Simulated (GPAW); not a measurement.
# Momentum dependence of losses in AlRu

AlRu, cubic, space group Pm3̄m (No. 221); a = 2.992 Å. GPAW computed the loss function with PBE in the random-phase approximation, with local fields, on 15 × 15 × 15 k-points and with Lorentzian lines of 0.30 eV full width. Each curve belongs to one momentum that the fast electron hands over, and is widened by a Gaussian of 0.8 eV, much as a spectrometer would do.

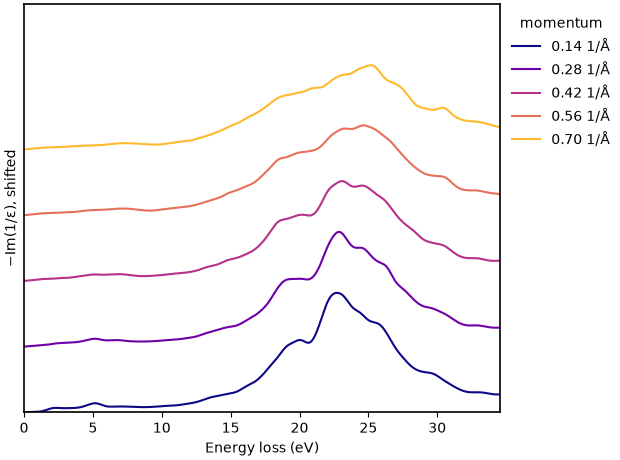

| momentum (1/Å) | highest point (eV) | its height |
| --- | --- | --- |
| 0.14 | 22.7 | 2.56 |
| 0.28 | 22.9 | 2.46 |
| 0.42 | 23.1 | 2.14 |
| 0.56 | 24.7 | 1.92 |
| 0.70 | 25.2 | 1.80 |

The highest point moves up with momentum, from 22.7 to 25.2 eV. Such a step can come from weight that passes from one maximum to another, rather than from one excitation that shifts. The momentum points along a cube edge.

The run also holds a curve at 0.84 1/Å, not shown here.

Measured cost of this study's runs, whether or not they are used above (GPAW, PBE, AlRu, 2 atoms, cutoff 500 eV), all on 1 thread of Arm Neoverse V2, shared host:

| run | k-mesh | local-field cutoff | wall time |
| --- | --- | --- | --- |
| SCF | 8×8×8 | – | 5.1 s |
| states at fixed density | 15×15×15 | – | 39 s |
| loss spectrum | 15×15×15 | 50 eV | 48 s |

Each time is that of one step. Some steps read the files of earlier runs, which need not all be listed here.
